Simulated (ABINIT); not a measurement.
# Electron bands of BaO

BaO in the cubic space group Fm3̄m; a = 5.500 Å. These bands were taken from an LDA calculation by ABINIT (a plane-wave cutoff of 980 eV). Dots are the computed points. Zero is the top of the valence band.

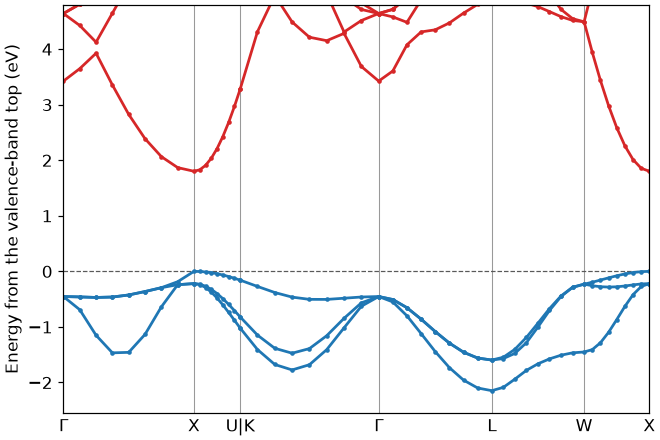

**Where on the path does the valence band peak?** At X.

**Where does the lowest empty state lie?** At X.

**Is the gap on this path direct, and how large is it?** Direct, 1.80 eV.

LDA as a rule gives too small a gap, so the measured one is probably larger. The run leaves out spin–orbit coupling, which splits some of these bands by up to a few tenths of an eV.

Measured cost of this study's runs, whether or not they are used above (ABINIT, LDA, BaO, 2 atoms, cutoff 36 Ha), all on 1 thread of Arm Neoverse V1, shared host:

| run | k-mesh | wall time |
| --- | --- | --- |
| SCF | 6×6×6 | 19 s |
| bands | – | 26 s |

Each time is that of one step. Some steps read the files of earlier runs, which need not all be listed here.
